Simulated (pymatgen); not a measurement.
# CrAgS₂: X-ray and neutron lines compared

CrAgS₂, trigonal, space group R3m (No. 160), a = 3.497 Å and c = 20.481 Å. The two patterns below are simulations from the same structure, for Cu Kα radiation (1.5418 Å) and neutrons of 1.594 Å (without magnetic scattering). The axis Q = 4π sin θ/λ doesn’t depend on the wavelength, so lines of the same planes stand at the same place.

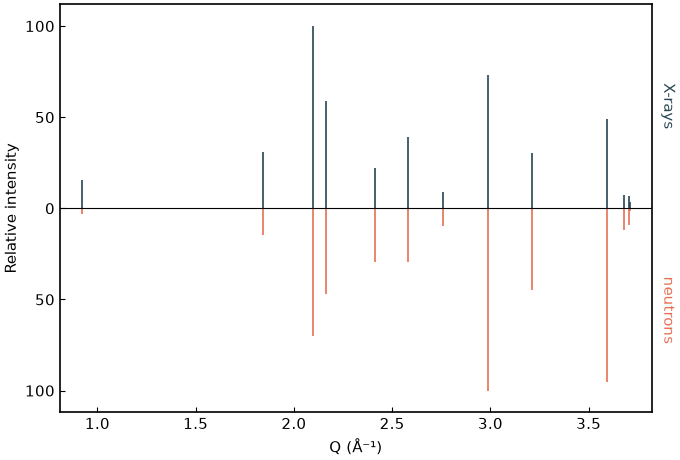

In the range that both cover, (101) (d = 2.996 Å) is the strongest line with X-rays and (107) (d = 2.104 Å) with neutrons. (110) goes from 49 % with X-rays to 95 % with neutrons. (101) goes from 100 % with X-rays to 70 % with neutrons. X-rays scatter from electrons, so Ag with 47 of them outweighs S with 16, and the atoms' scattering falls off towards high Q. Neutrons scatter from nuclei, without such a fall-off, and with scattering lengths that have nothing to do with the number of electrons: 5.9 fm for Ag, 3.6 fm for Cr and 2.8 fm for S. Both patterns are scaled to their strongest line in the range shown; lines under about 1 % are missing.

Run times and hardware (pymatgen, CrAgS2), all on 1 thread of Arm Neoverse V2, shared host:

| run | wall time |
| --- | --- |
| X-ray powder pattern | 1.3 s |
| neutron powder pattern | 1.3 s |
